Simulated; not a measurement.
# Charge state 0 of In_Mg in MgF2 (P4_2/mnm), part 2 of 2

One charge state (0) of a substitutional impurity in MgF2 (P4_2/mnm), run in a cell of 72 host atoms with 1 Mg taken out and 1 In put in.

Plane-wave PAW DFT, PBEsol; relaxation and single points of a defect supercell.

So far: The starting structure; Geometry, PBEsol.

## Step 2: Geometry, PBEsol (continued)

Level of this step: plane-wave PAW DFT, PBEsol; relaxation of all atoms of a defect supercell; PAW set soft_1.

Step by step:

| step | energy less that of the first step (eV) | largest force component (eV/Å) |
| --- | --- | --- |
| 1 | 0.0000 | 2.9645 |
| 2 | -1.7948 | 1.5514 |
| 3 | -2.7630 | 0.3545 |
| 4 | -2.8309 | 0.0295 |
| 5 | -2.8315 | 0.0059 |

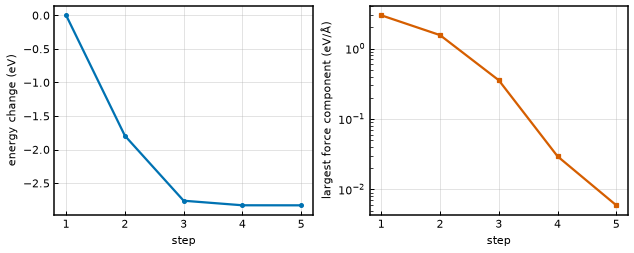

Energy and largest force along the relaxation.

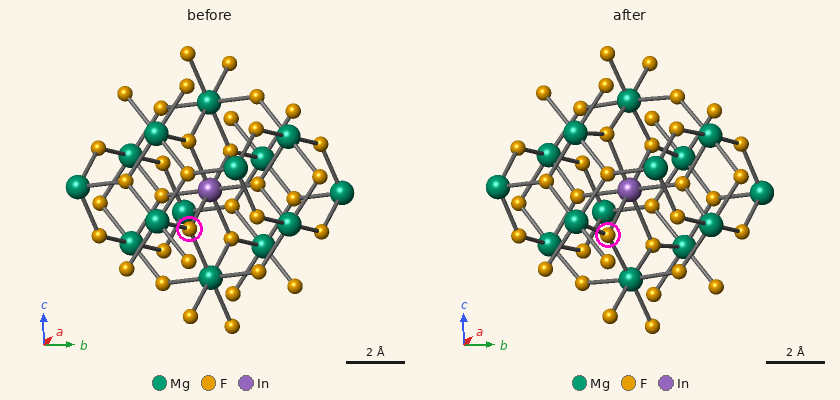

Before and after: the atoms that start within 5 Å of the centre. F48, which moves most, is ringed if it is among them.

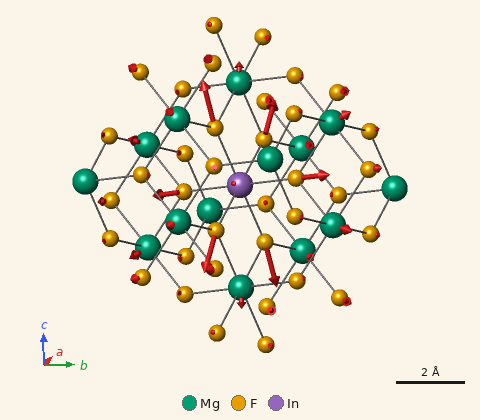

Displacements in the relaxation from the typed sites near the centre, exaggerated, the mean shift taken out; the longest in the cell stands for 0.26 Å.

The atoms that moved most (Å, from the sites as typed, ahead of the random displacement, the mean shift of all atoms taken out):

| atom | dx | dy | dz | length |
| --- | --- | --- | --- | --- |
| F48 | 0.079 | -0.078 | -0.234 | 0.259 |
| F54 | 0.079 | -0.078 | 0.234 | 0.259 |
| F28 | -0.072 | 0.073 | -0.217 | 0.240 |
| F34 | -0.072 | 0.072 | 0.217 | 0.240 |
| F15 | -0.142 | -0.129 | 0.000 | 0.192 |
| F71 | 0.128 | 0.142 | 0.000 | 0.192 |
| Mg7 | -0.056 | -0.053 | -0.030 | 0.083 |
| Mg13 | -0.056 | -0.053 | 0.030 | 0.083 |

The largest force component ends at 0.0059 eV/Å, within the tolerance of 0.02 eV/Å. The energy fell by 2.83 eV, counted from the randomly displaced start.

Neighbours of In68 at the end:

| atom | distance (Å) |
| --- | --- |
| F15 | 2.183 |
| F71 | 2.183 |
| F48 | 2.242 |
| F54 | 2.242 |
| F34 | 2.246 |
| F28 | 2.246 |
| Mg62 | 3.127 |
| Mg56 | 3.128 |

## Step 3: Single point on the relaxed structure

The relaxed structure is kept and the sampling changed to a 2×2×2 shifted mesh. This run also reports how far each state near the gap is spread, and the spin density at the nuclei.

The sampling is now a 2×2×2 shifted mesh.

File q0_M1.point/input.yaml:

```yaml
crystal:
  checkpoint: "../q0_M1.relax.run"
  host: checkpoint
basis:
  ecutwfc: 420
  xc_grid: 2
hamiltonian:
  xc: pbesol
  pseudopotentials: { kind: paw, paw: { folder: soft_1 }, xc_functional: pbe }
kpoints:
  mp_grid: { grid: [2, 2, 2], shift: [0.5, 0.5, 0.5] }
magnetization:
  spin_polarized: true
  initial_magnetization: 1
  spin_locking: { lock_magnetization: hard }
scf:
  occupations: { method: fermi_dirac, width: 0.01 }
  max_iter: 60
output:
  forces: true
  eigenvalues: true
  charged_corrections:
    epsilon: [2.03, 2.03, 2.06]
    static_epsilon: [5.73, 5.73, 4.84]
    defect_position: [0.5, 0.5, 0.666667]
  eigenstates: { localisation: true }
  populations: true
  efg: {}
checkpoint:
  read: "../q0_M1.relax.run"
  write: "../q0_M1.point.run"
  compress: false
  write_wavefunctions: false
  write_every: 100000
```

The run is started by

```
dft run input.yaml --threads 4 --pin off --max-ram 7536MiB --backend cpu --events-out ev --progress --plain --runs-dir out
```

Numbers of over 12 decimals in the logs are rounded to 6 here.

What it wrote:

```text
[...]
crystal.checkpoint: the structure is that of <dir>, a `relax` run, at its step 5: its result, under pbesol at a charge of 0 e; 72 atoms read, 0 with a starting moment; crystal.structure_sha256 for this input is
In: output.efg is read without spin–orbit coupling, which moves field gradients at and beside such atoms by some per cent and up to a factor of two; PAW files take it under magnetization.noncollinear and magnetization.spin_orbit
[...]
Crystal: 72 atoms, lattice volume = 791.292 Å³
Basis set: ecut = 420 eV, 15483 PW (Γ), exchange–correlation on 128×128×128 points (8 copies of the dense FFT grid, shifted against one another)
Bands: 362, of which v1, the nominal top of the filled ones, is band 290 counted from 1 (289 counted from 0)
Symmetry: 1 space group operations
[...]
k-points: 4 of 8 (time reversal used)
[...]
Stability of the state it starts from, as read at its close in the collinear treatment: not read negative (Ritz values of 1 − χ₀K, real part plus size of imaginary part, from 1.0 to 1.4, by its mixing steps under no symmetry); [...]
Starting moments: Σ|m| = 1 μB on 72 of 72 sites; this step starts from the density that it was given
[...]
iter 1 solved again at ethr=2.86e-8 eV; its pass at ethr=3.10e-3 eV (dr2=1.65e-4 eV) is discarded
[...]
SCF iter   5: F=-88038.464327 eV  HF=-88038.464327 eV  |F-HF|=3.64e-10  |Δ(HF+E_count)|=   1.69e-9  Δρ=1.96e-7 (↑1.76e-7 ↓1.96e-7)  dr2=6.93e-10  dr2_m=2.20e-11  M=1.000 μB ∫|m|=1.062 μB  ethr=1.00e-12  ⟨swp⟩=2.5  Hψ=5240  notcnv=0
SCF 1 converged in 5 iterations: F = -88038.464327 eV  dr2 = 6.93e-10
[...]
SCF converged after 5 iterations
Magnetization: 1.0000 μB (290.0000 up, 289.0000 down)
Absolute magnetization: 1.0315 μB (∫|ρ↑−ρ↓|, with the PAW one-centre terms)
[...]
Per-site moments (μB) at R_I (Å): [(9.703951618290935e-5, 0.819609), (1.964491974463001e-5, 0.814003), (0.00105214, 0.820600), [... 69 left out ...]
Free energy (F): -88038.464327 eV
[...]
Internal energy: -88038.464327 eV  (E = F + TS)
E sigma→0 (E₀):  -88038.464327 eV
Fermi energy:    7.463743 (↑ 8.669511, ↓ 5.018306) eV
[...]
--- Forces (eV/Å), atoms counted from 1 ---
  atom   1  Mg     0.00025471     0.00063665    -0.00029786
  atom   2  Mg     0.00083323    -0.00073282    -0.00057834
  [... 12 atoms left out ...]
  atom  15  F      0.00115318     0.00002523     0.00090149
  [... 12 atoms left out ...]
  atom  28  F      0.00160772    -0.00216542     0.00174437
  [... 5 atoms left out ...]
  atom  34  F      0.00093760    -0.00053487    -0.00107833
  [... 13 atoms left out ...]
  atom  48  F      0.00087132    -0.00121012    -0.00183570
  [... 2 atoms left out ...]
  atom  51  F     -0.00017912    -0.00044705    -0.00003886
  [... 2 atoms left out ...]
  atom  54  F      0.00113204    -0.00150121     0.00176558
  [... 1 atom left out ...]
  atom  56  Mg     0.00018113    -0.00031095    -0.00391866
  [... 5 atoms left out ...]
  atom  62  Mg    -0.00098596     0.00082892     0.00383421
  [... 5 atoms left out ...]
  atom  68  In    -0.00556623     0.00598743    -0.00008356
  [... 2 atoms left out ...]
  atom  71  F      0.00018251    -0.00120138    -0.00033061
  [... 1 atom left out ...]
  max |Σ_I F_I| component: 3.06e-6 eV/Å
--- PAW observables at the nuclei: V_zz in 10²¹ V/m², potentials from the cell's mean, atoms counted from 1 ---
  [... 28 lines on atoms farther from the defect left out ...]
  atom  15  F  V_zz =    -5.432967   η = 0.4426   by run symmetry: allowed
            electrostatic potential = -735.678177 V   contact ρ = 3116.117589 e/Å³   contact ρ_s (e/Å³): all electrons +1.319795, valence +1.468465
  [... 24 lines on atoms farther from the defect left out ...]
  atom  28  F  V_zz =    -5.675573   η = 0.4205   by run symmetry: allowed
[...]
atom  34  F  V_zz =    -5.675973   η = 0.4200   by run symmetry: allowed
[...]
atom  48  F  V_zz =    -5.643402   η = 0.4091   by run symmetry: allowed
[...]
atom  51  F  V_zz =    -4.659906   η = 0.3165   by run symmetry: allowed
[...]
atom  54  F  V_zz =    -5.643315   η = 0.4088   by run symmetry: allowed
[...]
atom  56  Mg V_zz =    +0.403565   η = 0.0623   by run symmetry: allowed
[...]
atom  62  Mg V_zz =    +0.404130   η = 0.0654   by run symmetry: allowed
[...]
atom  68  In V_zz =    +5.580227   η = 0.1462   by run symmetry: allowed
[...]
atom  71  F  V_zz =    -5.433374   η = 0.4429   by run symmetry: allowed
[...]
--- Band table (eV; the first three rows and the last of 8) ---
[...]
[... further k-points left out ...]
--- Löwdin populations: 72 sites ---
  site symbol       q [e]    m [muB]
     0     Mg      8.3445     0.0002
     1     Mg      8.3437     0.0001
  [... 12 atoms left out ...]
    14      F      7.6563     0.0466
  [... 12 atoms left out ...]
    27      F      7.6658     0.0433
  [... 5 atoms left out ...]
    33      F      7.6658     0.0433
  [... 13 atoms left out ...]
    47      F      7.6650     0.0454
  [... 2 atoms left out ...]
    50      F      7.7685     0.0016
  [... 2 atoms left out ...]
    53      F      7.6650     0.0454
  [... 1 atom left out ...]
    55     Mg      8.3421     0.0103
  [... 5 atoms left out ...]
    61     Mg      8.3421     0.0103
  [... 5 atoms left out ...]
    67     In     12.1374     0.6239
  [... 2 atoms left out ...]
    70      F      7.6563     0.0465
  [... 1 atom left out ...]
  spilling = 0.004196 (of n_electrons = 579.000000)
```

Elapsed: 3 min, on 4 threads of Arm Neoverse V1, shared host; peak memory 5.3 GiB; 12 min of CPU time.

Under PBEsol at a 2×2×2 shifted mesh the largest force component on this structure is 0.01 eV/Å.

States next to the filling edge at the first k-point, on the run's own zero (eigenstates.tsv). The participation number counts the atoms that a state is spread over, of 72; bands count from 0.

| spin | band | energy (eV) | occupation | participation | largest share on | share |
| --- | --- | --- | --- | --- | --- | --- |
| down | 283 | 2.057 | 1.00 | 30.7 | F23 | 0.05 |
| down | 284 | 2.064 | 1.00 | 29.0 | F41 | 0.07 |
| down | 285 | 2.109 | 1.00 | 22.6 | F9 | 0.11 |
| down | 286 | 2.128 | 1.00 | 30.3 | F3 | 0.07 |
| down | 287 | 2.154 | 1.00 | 23.4 | F41 | 0.07 |
| down | 288 | 2.336 | 1.00 | 40.8 | F60 | 0.04 |
| down | 289 | 7.702 | 0.00 | 5.1 | In68 | 0.40 |
| down | 290 | 10.168 | 0.00 | 67.6 | In68 | 0.03 |
| down | 291 | 10.947 | 0.00 | 40.1 | In68 | 0.08 |
| down | 292 | 11.117 | 0.00 | 55.6 | F3 | 0.04 |
| down | 293 | 11.607 | 0.00 | 48.1 | F11 | 0.05 |
| up | 284 | 2.049 | 1.00 | 27.7 | F41 | 0.08 |
| up | 285 | 2.104 | 1.00 | 23.7 | F9 | 0.10 |
| up | 286 | 2.119 | 1.00 | 27.2 | F3 | 0.09 |
| up | 287 | 2.148 | 1.00 | 23.0 | F41 | 0.07 |
| up | 288 | 2.329 | 1.00 | 40.7 | F60 | 0.04 |
| up | 289 | 7.227 | 1.00 | 5.0 | In68 | 0.40 |
| up | 290 | 10.136 | 0.00 | 68.3 | In68 | 0.02 |
| up | 291 | 10.778 | 0.00 | 24.1 | In68 | 0.14 |
| up | 292 | 11.058 | 0.00 | 51.3 | In68 | 0.05 |
| up | 293 | 11.588 | 0.00 | 48.2 | F11 | 0.05 |
| up | 294 | 11.793 | 0.00 | 31.0 | In68 | 0.13 |

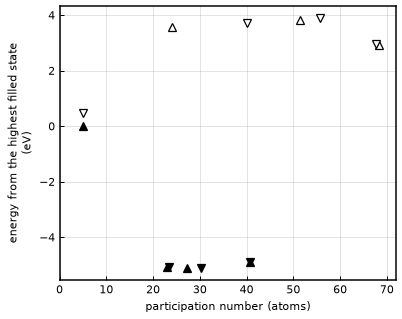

States next to the filling edge at the first k-point: energy against spread. Filled marks are occupied, open marks empty; triangles up and down are the spins.

Under PBEsol at the first k-point of a 2×2×2 shifted mesh, the highest filled state is spin up, spread over 5 of 72 atoms, and the lowest empty one, 0.47 eV above it, is spin down, spread over 5 of 72 atoms.

Valence electrons by atom (Löwdin), nearest atoms first, with the excess over far atoms of the same element, which can also hold differences between inequivalent host sites (the log counts sites from 0):

| atom | distance from the centre (Å) | electrons | excess |
| --- | --- | --- | --- |
| In68 | 0.02 | 12.137 | - |
| F71 | 2.18 | 7.656 | -0.120 |
| F15 | 2.19 | 7.656 | -0.120 |
| F28 | 2.23 | 7.666 | -0.110 |
| F34 | 2.24 | 7.666 | -0.110 |
| F48 | 2.25 | 7.665 | -0.111 |
| F54 | 2.26 | 7.665 | -0.111 |
| Mg62 | 3.12 | 8.342 | -0.002 |

The largest moments in the atoms' spheres: In68 0.18, F15 0.05, F71 0.05, F48 0.05, F54 0.05, F28 0.05 μB.

Contact couplings A = (2/3) μ0 ge μB gN μN ρs / (2S h), for each element's most abundant magnetic isotope:

| atom | isotope | distance from the centre (Å) | contact spin density (e/Å³) | A (MHz) |
| --- | --- | --- | --- | --- |
| In68 | 115In | 0.02 | 102 | 14920.1 |
| F15 | 19F | 2.19 | 1.32 | 822.9 |
| F71 | 19F | 2.18 | 1.32 | 822.0 |
| F48 | 19F | 2.25 | 1.12 | 699.0 |
| F54 | 19F | 2.26 | 1.12 | 698.7 |
| F34 | 19F | 2.24 | 1.08 | 673.1 |
| F28 | 19F | 2.23 | 1.08 | 673.1 |
| F53 | 19F | 3.51 | 0.0616 | 38.4 |
| F51 | 19F | 3.50 | 0.0615 | 38.3 |
| F35 | 19F | 3.51 | 0.0535 | 33.4 |

From the caveats of place-levels on the PBEsol run of this state at a 2×2×2 shifted mesh, each cut to its opening words:

- charge 0 (1 μB): its alignment with the host at atomic sites is doubtful: the mean over the far sites moves by +0.0558 eV from their farther parts to their nearer, more than [...]
- charge 0 (1 μB): its displacements don't fall off away from the defect: farther atoms stand 0.013 Å off the host's places
- charge 0 (1 μB): flagged: stability check not made

## Step 4: Outcome

```
charge                                                                 : 0
total moment                                                           : 1.00 μB, locked in the input
energy gained in the first finished relaxation of this state as set up : 2.83 eV, from the randomly displaced start
largest displacement from the ideal sites                              : 0.26 Å
neighbours of In68                                                     : F 2.18, F 2.18, F 2.24, F 2.24, F 2.25, F 2.25 Å
move of In68 off its site                                              : 0.02 Å
highest filled state at the first k-point                              : spin up, spread over 5 of 72 atoms
lowest empty state at the first k-point                                : 0.47 eV above it, spin down, spread over 5 of 72 atoms
largest contact hyperfine coupling                                     : 14920 MHz (115In, In68)
```

At charge 0 the cell relaxes by 2.83 eV from its start (a figure that depends in part on that start) in its first finished relaxation; after the last one (PBEsol) atoms stand up to 0.26 Å from the ideal sites; at the first k-point the highest filled state is spread over 5 of 72 atoms and the lowest empty one lies 0.47 eV above it. place-levels (PBEsol) holds charge 0 at 1 μB, and puts (+1/0) at 4.89 eV and (0/−1) at 5.26 eV above the valence top, with a gap of 6.89 eV. The energy fell by 2.832 eV from the randomly displaced start; against the sites as typed, F48 ends farthest off, by 0.26 Å, once the mean shift is taken out. What this leaves open: PBEsol makes the gap too small and tends to spread out bound carriers; spin–orbit coupling, which can matter with heavy atoms, is left out.

[Logs are printed without paths, hosts, clocks, repeated set-up lines and the standing remarks that a program may print on its own settings, such as how far it seeks lower states.]

[Hosts, paths, dates, database ids (printed as entryN), source tags and the programs' standing remarks are cut or masked in the printed files.]

[A defect's name tells the site on which it was built; relaxed atoms can leave that site.]

[For some hosts the program warned that the k-mesh of the response run may be too coarse for force constants and the static dielectric constant; such warnings are not shown here.]
